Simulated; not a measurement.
# Sn7O16 (charge −3): geometry relaxation (part 1 of 3)

The run: geometry relaxation of Sn7O16 (defect cell, 23 atoms in the cell, total charge −3). Method and program: DFT PBE, scalar-relativistic, plane waves, PAW, spin-polarised.

The structure derives from a Materials Project entry. It belongs to a series of runs on one base structure; here: Sn vacancy (site a), charge -3, atoms relaxed at the host's cell. Figures and captions count atoms from 1; the log counts them from 0 in places.

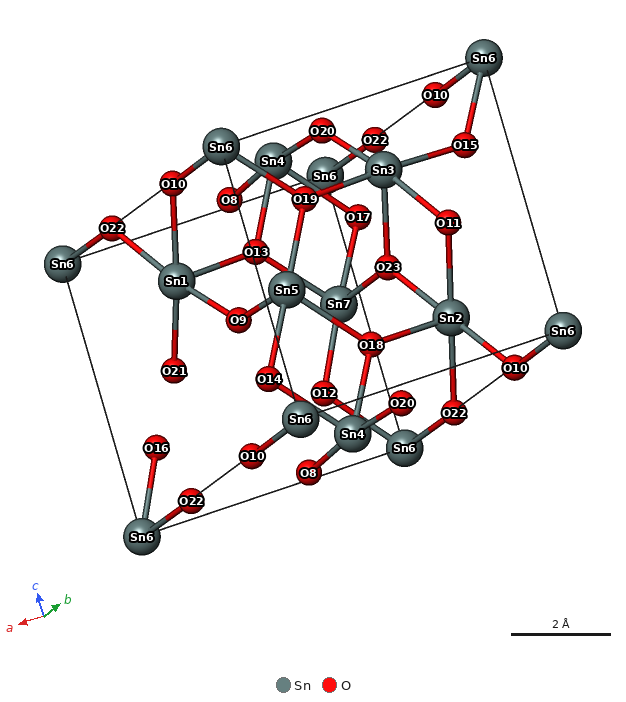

**Figure 1.** The structure as given in the input (ball-and-stick view of the cell of the calculation, seen at an oblique angle; atoms are numbered from 1 in the order of the input). An atom can appear more than once, as a periodic image. Near neighbours in the periodic cell (some may lie outside the picture): Sn has 6 O at 1.99 to 2.14 Å; O has 2 Sn at 1.99 to 2.06 Å; O has 3 Sn at 2.07 to 2.14 Å.

## The input
```yaml
crystal:
  lattice:
    - [-4.8265176449, 4.828367602, 0.0]
    - [-4.8265176449, -4.828367602, 0.0]
    - [4.8265176449, 0.0, 6.4763333165]
  atoms:
    - { symbol: Sn, position: [0.8661185889, 0.3669519159, 0.7338139756] }
    - { symbol: Sn, position: [0.1232221515, 0.6241159356, 0.2482036828] }
    - { symbol: Sn, position: [0.3804851042, 0.8813585514, 0.7626446447] }
    - { symbol: Sn, position: [0.4978520568, 0.4986948188, -0.0026488699] }
    - { symbol: Sn, position: [0.7485959942, 0.7495174132, 0.49907969] }
    - { symbol: Sn, position: [-0.0017972693, 0.9989900392, -0.0020218023] }
    - { symbol: Sn, position: [0.2484266923, 0.2492732344, 0.4984501093] }
    - { symbol: O, position: [0.486613414, 0.196490082, -0.0181421132], spin: 0.167 }
    - { symbol: O, position: [0.755848302, 0.4647093727, 0.5124821678], spin: 0.167 }
    - { symbol: O, position: [-0.002993221, 0.6884237794, -0.0044465252] }
    - { symbol: O, position: [0.2496908184, 0.9410880333, 0.500883759] }
    - { symbol: O, position: [0.3047912814, 0.1213428046, 0.2456157974], spin: 0.167 }
    - { symbol: O, position: [0.5655021597, 0.3710170664, 0.7419488478] }
    - { symbol: O, position: [0.8183476192, 0.6242204874, 0.248245384] }
    - { symbol: O, position: [0.0716770137, 0.8773093755, 0.7544345114] }
    - { symbol: O, position: [0.9435875918, 0.1266517427, 0.2516834651], spin: 0.167 }
    - { symbol: O, position: [0.1748355043, 0.3708912814, 0.741956966] }
    - { symbol: O, position: [0.428106783, 0.6241089718, 0.2482206534] }
    - { symbol: O, position: [0.6810712877, 0.8772087146, 0.7544613438] }
    - { symbol: O, position: [0.4899364869, 0.7857557398, -0.0168579502], spin: 0.167 }
    - { symbol: O, position: [0.7509565982, 0.0460372551, 0.5067115761], spin: 0.167 }
    - { symbol: O, position: [0.9969040703, 0.3071767196, -0.0044586605] }
    - { symbol: O, position: [0.2495050399, 0.5598720341, 0.5008982887] }
  host:
    lattice:
      - [4.8265176449, 0.0, 0.0]
      - [0.0, 4.828367602, 0.0]
      - [0.0, 0.0, 3.2381666583]
    atoms:
      - { symbol: Sn, position: [0.5, 0.5, 0.5] }
      - { symbol: Sn, position: [0.0, 0.0, 0.0] }
      - { symbol: O, position: [0.3064962478, 0.3066616295, 0.0] }
      - { symbol: O, position: [0.8064962478, 0.1933383705, 0.5] }
      - { symbol: O, position: [0.1935037522, 0.8066616295, 0.5] }
      - { symbol: O, position: [0.6935037522, 0.6933383705, 0.0] }
total_charge: -3
basis:
  ecutwfc: 420
  xc_grid: 2
kpoints:
  mp_grid: { grid: [3, 3, 3], shift: [0.0, 0.0, 0.0] }
hamiltonian:
  xc: pbe
scf:
  occupations: { method: gaussian, width: 0.01 }
output:
  forces: true
  stress: false
  eigenvalues: true
  populations: true
  charged_corrections:
    defect_position: [0.625, 0.125, 0.25]
    epsilon: [[14.0283, 0.0, 0.0], [0.0, 14.0284, 0.0], [0.0, 0.0, 10.8953]]
  write_density: true
  write_potential: true
  elf: true
  volumetric_format: npy
magnetization:
  spin_polarized: true
relax:
  adjacent_minimum: "off"
  f_tol: 0.025
  max_steps: 45
```

Hardware: 4 threads of Arm Neoverse V1, 24 GiB of memory available, shared host.

Launched with:
```bash
dft run input.yaml --threads 4 --pin off --max-ram 10240MiB --backend cpu --events-out ev --progress --plain --runs-dir out
```

## Log
```
Engine: dft, aarch64-unknown-linux-gnu
Pseudopotentials: kind: paw
Pseudopotential: Sn, paw, valence charge 14, recommended cutoff 420 eV (normal), Sn.paw
Pseudopotential: O, paw, valence charge 6, recommended cutoff 420 eV (normal), O.paw
Functional definition: PBE
  parameter kappa = 0.804
  parameter beta = 0.06672455060314922
  exchange = pbe_x(kappa = kappa, mu = beta*pi^2/3)
  correlation = pbe_c(beta = beta)
Crystal: 23 atoms, lattice volume = 301.852 Å³
Basis set: ecut = 420 eV, 5921 PW (Γ), exchange–correlation on 96×96×108 points (8 copies of the dense FFT grid, shifted against one another)
Bands: 123, of which v1, the nominal top of the filled ones, is band 99 counted from 1 (98 counted from 0)
Symmetry: 1 space group operations
Space group: P1 (ITA 1), of the structure as read, at distance tolerance 6.7e-5 Å
Magnetic group: BNS 1.1 (UNI 1), of the structure as read, at distance tolerance 6.7e-5 Å
k-points: 14 of 27 (time reversal used)
Non-local potential: Sn, projectors of the file, l = 0: 2, l = 1: 2, l = 2: 2, l = 3: 2
Non-local potential: O, projectors of the file, l = 0: 2, l = 1: 2, l = 2: 1
PAW form: soft (Blöchl's): semilocal exchange-correlation on the pseudo side does not see the compensation charge
PAW one-centre angular grid: Sn, 590 points (default); XC on 64 Gauss nodes
PAW one-centre angular grid: O, 110 points (default); XC on 64 Gauss nodes
Initial density: superposition of atomic densities (chi_scale 0.1, normalization cell, long waves kept (reshape's long-wave potential 0.22 eV rms))
Starting moments: Σ|m| = 1.002 μB on 6 of 23 sites
Initial wavefunctions: pseudopotential atomic-orbital guess
Functional: x = pbe(κ = 0.804, μ = 0.2195149727645171), c = pbe(β = 0.06672455060314922)
SCF iter   1: F=—  HF=-51214.989073 eV  |F-HF|=—  |Δ(HF+E_count)|=         —  Δρ=3.75e-2 (↑3.04e-2 ↓3.75e-2)  dr2=9.08e0  dr2_m=4.24e-1  M=1.000 μB ∫|m|=1.128 μB  β_m=0.30  ethr=3.10e-3  ⟨swp⟩=5.2  Hψ=12698  notcnv=0  defer=194
preconditioner: auto → Resta (q_TF=auto, 2.541 Å⁻¹)  ε∞=3.5  [insulator: Δε(μ)=0.180 eV  Ē_g=19.092 eV  σ=0.010 eV  W_gap=1.00  n_scr=84 (ndim 8)  ℏωp=30.0 eV  f_vac=0.023  D(μ)=0.00/eV (n_scr^D=0)  ε∞_Penn≈3.5]
spin=Collinear: Resta preconditioning applied to the charge; magnetization (m = ρ↑ − ρ↓) channel mixes plain (no charge-response kernel on spin).
SCF iter   2: F=—  HF=-51214.203921 eV  |F-HF|=—  |Δ(HF+E_count)|=   7.85e-1  Δρ=2.20e-2 (↑2.20e-2 ↓2.12e-2)  dr2=3.18e0  dr2_m=4.42e-2  M=1.000 μB ∫|m|=1.096 μB  β_m=0.30  ethr=3.10e-3  ⟨swp⟩=2.0  Hψ=4189  notcnv=0  defer=473
SCF iter   3: F=—  HF=-51214.209820 eV  |F-HF|=—  |Δ(HF+E_count)|=   5.90e-3  Δρ=1.83e-2 (↑1.28e-2 ↓1.83e-2)  dr2=1.29e0  dr2_m=1.56e-1  M=1.000 μB ∫|m|=1.128 μB  β_m=0.30  ethr=1.61e-3  ⟨swp⟩=2.1  Hψ=4171  notcnv=0  defer=473
SCF iter   4: F=—  HF=-51214.237168 eV  |F-HF|=—  |Δ(HF+E_count)|=   2.73e-2  Δρ=7.11e-3 (↑7.11e-3 ↓6.83e-3)  dr2=2.17e-1  dr2_m=1.81e-2  M=1.000 μB ∫|m|=1.114 μB  β_m=0.30  ethr=6.53e-4  ⟨swp⟩=2.0  Hψ=4190  notcnv=0  defer=474
SCF iter   5: F=—  HF=-51214.250056 eV  |F-HF|=—  |Δ(HF+E_count)|=   1.29e-2  Δρ=4.18e-3 (↑2.79e-3 ↓4.18e-3)  dr2=2.40e-2  dr2_m=2.92e-2  M=1.000 μB ∫|m|=1.123 μB  β_m=0.30  ethr=1.10e-4  ⟨swp⟩=2.0  Hψ=4444  notcnv=0  defer=474
SCF iter   6: F=—  HF=-51214.261065 eV  |F-HF|=—  |Δ(HF+E_count)|=   1.10e-2  Δρ=2.70e-3 (↑2.23e-3 ↓2.70e-3)  dr2=7.15e-3  dr2_m=1.47e-2  M=1.000 μB ∫|m|=1.127 μB  β_m=0.30  ethr=1.22e-5  ⟨swp⟩=2.0  Hψ=3892  notcnv=0  defer=474
SCF iter   7: F=—  HF=-51214.268897 eV  |F-HF|=—  |Δ(HF+E_count)|=   7.83e-3  Δρ=1.76e-3 (↑1.76e-3 ↓1.66e-3)  dr2=1.79e-3  dr2_m=7.33e-3  M=1.000 μB ∫|m|=1.130 μB  β_m=0.30  ethr=3.63e-6  ⟨swp⟩=2.0  Hψ=4666  notcnv=0  defer=474
SCF iter   8: F=—  HF=-51214.272780 eV  |F-HF|=—  |Δ(HF+E_count)|=   3.88e-3  Δρ=1.37e-3 (↑1.37e-3 ↓8.10e-4)  dr2=1.80e-3  dr2_m=3.15e-3  M=1.000 μB ∫|m|=1.132 μB  β_m=0.30  ethr=9.07e-7  ⟨swp⟩=2.0  Hψ=4998  notcnv=0  defer=474
Mixer restart at iter 8: flushing history
spin-set hold released at iteration 8 (site moments contracting): the magnetisation degrees of freedom join the quasi-Newton model from the next iteration; the mixer history was flushed
SCF iter   9: F=—  HF=-51214.274018 eV  |F-HF|=—  |Δ(HF+E_count)|=   1.24e-3  Δρ=1.61e-3 (↑9.26e-4 ↓1.61e-3)  dr2=2.18e-3  dr2_m=4.38e-3  M=1.000 μB ∫|m|=1.136 μB  β_m=0.59  ethr=9.07e-7  ⟨swp⟩=2.0  Hψ=4206  notcnv=0  defer=474
SCF iter  10: F=—  HF=-51214.275533 eV  |F-HF|=—  |Δ(HF+E_count)|=   1.51e-3  Δρ=7.25e-4 (↑7.25e-4 ↓4.77e-4)  dr2=4.90e-4  dr2_m=8.82e-4  M=1.000 μB ∫|m|=1.139 μB  β_m=0.72  ethr=9.07e-7  ⟨swp⟩=2.3  Hψ=5031  notcnv=0  defer=474
SCF iter  11: F=—  HF=-51214.276307 eV  |F-HF|=—  |Δ(HF+E_count)|=   7.74e-4  Δρ=4.55e-4 (↑2.50e-4 ↓4.55e-4)  dr2=1.08e-3  dr2_m=1.46e-4  M=1.000 μB ∫|m|=1.143 μB  β_m=0.60  ethr=2.49e-7  ⟨swp⟩=2.6  Hψ=6065  notcnv=0  defer=474
SCF iter  12: F=—  HF=-51214.276225 eV  |F-HF|=—  |Δ(HF+E_count)|=   8.19e-5  Δρ=1.18e-4 (↑5.84e-5 ↓1.18e-4)  dr2=8.27e-5  dr2_m=5.26e-6  M=1.000 μB ∫|m|=1.144 μB  β_m=0.54  ethr=2.49e-7  ⟨swp⟩=2.0  Hψ=4764  notcnv=0  defer=474
SCF iter  13: F=—  HF=-51214.276217 eV  |F-HF|=—  |Δ(HF+E_count)|=   7.52e-6  Δρ=3.75e-5 (↑3.24e-5 ↓3.75e-5)  dr2=6.74e-6  dr2_m=1.25e-6  M=1.000 μB ∫|m|=1.145 μB  β_m=0.62  ethr=7.93e-9  ⟨swp⟩=19.8  Hψ=32999  notcnv=0
SCF iter  14: F=—  HF=-51214.276218 eV  |F-HF|=—  |Δ(HF+E_count)|=   9.83e-7  Δρ=2.12e-5 (↑1.37e-5 ↓2.12e-5)  dr2=1.89e-6  dr2_m=3.25e-7  M=1.000 μB ∫|m|=1.145 μB  β_m=0.67  ethr=3.42e-9  ⟨swp⟩=11.1  Hψ=25180  notcnv=0
SCF iter  15: F=-51214.276219 eV  HF=-51214.276219 eV  |F-HF|=1.32e-8  |Δ(HF+E_count)|=   4.05e-7  Δρ=3.72e-6 (↑2.91e-6 ↓3.72e-6)  dr2=7.66e-8  dr2_m=1.22e-8  M=1.000 μB ∫|m|=1.145 μB  ethr=9.61e-10  ⟨swp⟩=10.6  Hψ=23592  notcnv=0
SCF 1 converged in 15 iterations: F = -51214.276219 eV  dr2 = 7.66e-8
  greatest PAW one-centre occupation: 0.996 electrons in one spin orbital (limit 2), on the Sn atom at site 6 (counted from 0), in its partial waves of l = 2
relax step   1: F+E_penalty+E_count = -51214.27621865 eV  Δ(F+E_penalty+E_count) = +0.000e0 eV  max|allowed force component| = 1.097e0 eV/Å  Δτ_max = 0.0000 Å  (15 SCF iters, dr2 threshold 1.56e-5 eV, accepted)
Initial density: handed on by an earlier stage of this run
Starting moments: Σ|m| = 1.002 μB on 6 of 23 sites; this step starts from the density that it was given
Initial wavefunctions: those handed on with the density
iter 1 solved again at ethr=1.97e-5 eV; its pass at ethr=3.10e-3 eV (dr2=3.88e-2 eV) is discarded
SCF iter   1: F=—  HF=-51214.342441 eV  |F-HF|=—  |Δ(HF+E_count)|=         —  Δρ=2.79e-3 (↑2.49e-3 ↓2.79e-3)  dr2=3.84e-2  dr2_m=2.32e-3  M=1.000 μB ∫|m|=1.144 μB  β_m=0.30  ethr=1.97e-5  ⟨swp⟩=2.0  Hψ=11634  notcnv=0  defer=464
preconditioner: auto → Resta (q_TF=auto, 2.541 Å⁻¹)  ε∞=3.5  [insulator: Δε(μ)=0.022 eV  Ē_g=19.085 eV  σ=0.010 eV  W_gap=0.72  n_scr=84 (ndim 8)  ℏωp=30.0 eV  f_vac=0.044  D(μ)=7.02/eV (n_scr^D=36)  ε∞_Penn≈3.5]
spin=Collinear: Resta preconditioning applied to the charge; magnetization (m = ρ↑ − ρ↓) channel mixes plain (no charge-response kernel on spin).
SCF iter   2: F=—  HF=-51214.337600 eV  |F-HF|=—  |Δ(HF+E_count)|=   4.84e-3  Δρ=1.78e-3 (↑1.74e-3 ↓1.78e-3)  dr2=1.53e-2  dr2_m=8.90e-4  M=1.000 μB ∫|m|=1.143 μB  β_m=0.47  ethr=1.95e-5  ⟨swp⟩=2.0  Hψ=3353  notcnv=0  defer=464
SCF iter   3: F=—  HF=-51214.336073 eV  |F-HF|=—  |Δ(HF+E_count)|=   1.53e-3  Δρ=1.05e-3 (↑7.60e-4 ↓1.05e-3)  dr2=6.43e-3  dr2_m=4.11e-4  M=1.000 μB ∫|m|=1.142 μB  β_m=0.49  ethr=7.76e-6  ⟨swp⟩=2.3  Hψ=5672  notcnv=0  defer=464
SCF iter   4: F=—  HF=-51214.335439 eV  |F-HF|=—  |Δ(HF+E_count)|=   6.34e-4  Δρ=2.26e-4 (↑1.92e-4 ↓2.26e-4)  dr2=6.71e-4  dr2_m=1.48e-5  M=1.000 μB ∫|m|=1.142 μB  β_m=0.57  ethr=3.26e-6  ⟨swp⟩=2.2  Hψ=4311  notcnv=0  defer=464
SCF iter   5: F=—  HF=-51214.335398 eV  |F-HF|=—  |Δ(HF+E_count)|=   4.08e-5  Δρ=1.91e-4 (↑1.15e-4 ↓1.91e-4)  dr2=2.82e-4  dr2_m=8.87e-6  M=1.000 μB ∫|m|=1.141 μB  β_m=0.53  ethr=3.41e-7  ⟨swp⟩=2.0  Hψ=5193  notcnv=0  defer=464
iter 6 did not close the SCF: its close was put off for a magnetic moment that had not settled (scf_convergence_deferred on its scf_iter line)
SCF iter   6: F=-51214.335355 eV  HF=-51214.335376 eV  |F-HF|=2.05e-5  |Δ(HF+E_count)|=   2.24e-5  Δρ=7.78e-5 (↑5.09e-5 ↓7.78e-5)  dr2=4.26e-5  dr2_m=1.36e-6  M=1.000 μB ∫|m|=1.141 μB  β_m=0.52  ethr=3.82e-8  ⟨swp⟩=18.6  Hψ=32778  notcnv=0
SCF iter   7: F=-51214.335377 eV  HF=-51214.335376 eV  |F-HF|=1.19e-6  |Δ(HF+E_count)|=   4.15e-7  Δρ=3.22e-5 (↑2.64e-5 ↓3.22e-5)  dr2=6.87e-6  dr2_m=2.79e-7  M=1.000 μB ∫|m|=1.141 μB  ethr=2.16e-8  ⟨swp⟩=10.6  Hψ=26744  notcnv=0
SCF 2 converged in 7 iterations: F = -51214.335377 eV  dr2 = 6.87e-6
  greatest PAW one-centre occupation: 0.996 electrons in one spin orbital (limit 2), on the Sn atom at site 5 (counted from 0), in its partial waves of l = 2
relax step   2: F+E_penalty+E_count = -51214.33537720 eV  Δ(F+E_penalty+E_count) = -5.916e-2 eV  max|allowed force component| = 2.476e-1 eV/Å  Δτ_max = 0.0461 Å  (7 SCF iters, dr2 threshold 7.52e-5 eV, accepted)
SCF iter   1: F=—  HF=-51214.342641 eV  |F-HF|=—  |Δ(HF+E_count)|=         —  Δρ=9.08e-4 (↑6.97e-4 ↓9.08e-4)  dr2=2.98e-3  dr2_m=3.47e-4  M=1.000 μB ∫|m|=1.141 μB  β_m=0.30  ethr=1.49e-5  ⟨swp⟩=3.0  Hψ=6417  notcnv=0  defer=466
preconditioner: auto → Resta (q_TF=auto, 2.541 Å⁻¹)  ε∞=3.5  [insulator: Δε(μ)=0.056 eV  Ē_g=19.095 eV  σ=0.010 eV  W_gap=0.75  n_scr=84 (ndim 8)  ℏωp=30.0 eV  f_vac=0.045  D(μ)=6.66/eV (n_scr^D=36)  ε∞_Penn≈3.5]
spin=Collinear: Resta preconditioning applied to the charge; magnetization (m = ρ↑ − ρ↓) channel mixes plain (no charge-response kernel on spin).
SCF iter   2: F=—  HF=-51214.342244 eV  |F-HF|=—  |Δ(HF+E_count)|=   3.97e-4  Δρ=4.76e-4 (↑4.56e-4 ↓4.76e-4)  dr2=6.11e-4  dr2_m=1.01e-4  M=1.000 μB ∫|m|=1.141 μB  β_m=0.38  ethr=1.51e-6  ⟨swp⟩=2.0  Hψ=4345  notcnv=0  defer=466
SCF iter   3: F=—  HF=-51214.342282 eV  |F-HF|=—  |Δ(HF+E_count)|=   3.79e-5  Δρ=3.23e-4 (↑2.49e-4 ↓3.23e-4)  dr2=2.61e-4  dr2_m=6.14e-5  M=1.000 μB ∫|m|=1.141 μB  β_m=0.51  ethr=3.10e-7  ⟨swp⟩=2.1  Hψ=4212  notcnv=0  defer=466
SCF iter   4: F=—  HF=-51214.342314 eV  |F-HF|=—  |Δ(HF+E_count)|=   3.27e-5  Δρ=8.04e-5 (↑7.98e-5 ↓8.04e-5)  dr2=5.01e-5  dr2_m=2.34e-6  M=1.000 μB ∫|m|=1.141 μB  β_m=0.49  ethr=1.32e-7  ⟨swp⟩=2.0  Hψ=4477  notcnv=0  defer=466
SCF iter   5: F=—  HF=-51214.342312 eV  |F-HF|=—  |Δ(HF+E_count)|=   2.74e-6  Δρ=2.85e-5 (↑2.07e-5 ↓2.85e-5)  dr2=4.59e-6  dr2_m=5.85e-7  M=1.000 μB ∫|m|=1.141 μB  β_m=0.55  ethr=2.54e-8  ⟨swp⟩=2.0  Hψ=4578  notcnv=0  defer=466
iter 6 did not close the SCF: its close was put off for a magnetic moment that had not settled (scf_convergence_deferred on its scf_iter line)
SCF iter   6: F=-51214.342311 eV  HF=-51214.342312 eV  |F-HF|=6.79e-7  |Δ(HF+E_count)|=   1.18e-7  Δρ=1.69e-5 (↑1.12e-5 ↓1.69e-5)  dr2=1.45e-6  dr2_m=1.41e-7  M=1.000 μB ∫|m|=1.141 μB  β_m=0.57  ethr=1.95e-9  ⟨swp⟩=17.5  Hψ=28132  notcnv=0
SCF iter   7: F=-51214.342312 eV  HF=-51214.342312 eV  |F-HF|=1.33e-7  |Δ(HF+E_count)|=   6.87e-8  Δρ=6.41e-6 (↑5.79e-6 ↓6.41e-6)  dr2=3.02e-7  dr2_m=1.57e-8  M=1.000 μB ∫|m|=1.141 μB  ethr=7.36e-10  ⟨swp⟩=8.1  Hψ=23166  notcnv=0
SCF 3 converged in 7 iterations: F = -51214.342312 eV  dr2 = 3.02e-7
relax step   3: F+E_penalty+E_count = -51214.34231163 eV  Δ(F+E_penalty+E_count) = -6.934e-3 eV  max|allowed force component| = 9.799e-2 eV/Å  Δτ_max = 0.0120 Å  (7 SCF iters, dr2 threshold 3.83e-6 eV, accepted)
```

Timing: the PBE relaxation behind this (23 atoms in its input) needed 5.3 min on 4 threads of Arm Neoverse V1. The machine was shared with other jobs. The program was a development build.
